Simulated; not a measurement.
## CaF2 (Fluorite, Fm-3m): energy less the reference against volume, fitted and tested on a withheld row

System: CaF2 (Fluorite, Fm-3m), 2 F and 1 Ca in the cell. From the study “Phonons of CaF2 (Fluorite, Fm-3m) against volume”.

Method: DFT LDA, scalar-relativistic, plane waves, PAW; PAW set soft_1. Settings shared by all rows: cutoff 420 eV, 8×8×8 k-mesh. The PAW files were made for PBE; the program adapts parts of them to the functional of the run, but their partial waves stay those of PBE, an approximation that was not tested in this session. Only the zone centre was solved, so an instability at another wavevector cannot show here.

Each row is one cell with its response, relaxed at fixed volume as far as symmetry leaves anything free; energies are extrapolated to zero smearing, and E0 is that at rest; shape and atoms are relaxed in each cell where symmetry leaves them free.

Computed values, one withheld:

```csv
volume (Å³/atom),energy less the reference (meV/atom)
11.328,48.31
11.58,29.72
11.831,16.06
12.083,?
12.335,1.70
12.461,0.49
12.587,0.00
12.838,1.63
13.09,6.07
13.342,12.92
```

**Question.** What energy less the reference should the row at volume = 12.083 Å³/atom hold? Fit a suitable law to the other rows.

**Law.** Energy against volume follows the Birch–Murnaghan form, which is a polynomial in the Eulerian strain: third order, a cubic in t = (V/12.461)^(−2/3) − 1. In symbols, E = c0 + c1 t + c2 t² + c3 t³, with energy less the reference in meV/atom.

**Fit.** Least squares on 9 rows gives c0 = 0.46397, c1 = 119.611, c2 = 9111.91 and c3 = 2794.07.

```csv
volume (Å³/atom),t,computed,fit,computed − fit
11.328,0.065614,48.31,48.329,-0.019
11.58,0.050097,29.72,29.676,0.044
11.831,0.035192,16.06,16.080,-0.020
12.335,0.0067983,1.70,1.699,0.001
12.461,0,0.49,0.464,0.026
12.587,-0.0066847,0.00,0.071,-0.071
12.838,-0.019674,1.63,1.616,0.014
13.09,-0.032297,6.07,6.011,0.059
13.342,-0.044521,12.92,12.953,-0.033
```

The slope vanishes at t = -0.006583, so the minimum lies at V = 12.461 × (1 + t)^(−3/2) = 12.59 Å³/atom. There B = V d²E/dV² = (4/9)(1 + t)² (d²E/dt²) / V = 101 GPa.

**Prediction.** At volume = 12.083 Å³/atom, t = 0.020748, so the law predicts 6.893 meV/atom. The computed value is 6.86 meV/atom, 0.033 below the prediction. The row lies between fitted rows, so this is an interpolation. The miss is about equal to the rms residual of the fit, 0.038.

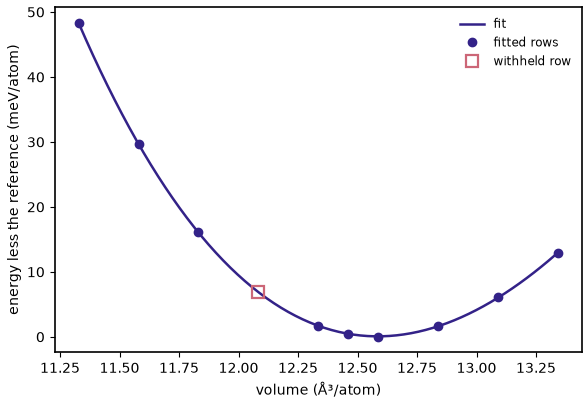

The rows, the fitted law and the withheld row.

Measured cost of this study's runs, whether or not they are used above (LDA, CaF2, 3 atoms, k-mesh 8×8×8, cutoff 420 eV), all on 4 threads of Arm Neoverse V1, shared host:

| run | runs | wall time |
| --- | --- | --- |
| cell relaxation | 2 | 1.1 to 3.4 s each |
| DFPT phonons and Raman tensors | 1 | 66 s |
| SCF | 9 | 0.48 to 0.66 s each |
| DFPT phonons | 9 | 7.1 to 8.8 s each |

[Logs are printed without paths, hosts, clocks, repeated set-up lines and the standing remarks that a program may print on its own settings, such as how far it seeks lower states.]

[Hosts, paths, dates, database ids (printed as entryN), source tags and the programs' standing remarks are cut or masked in the printed files.]
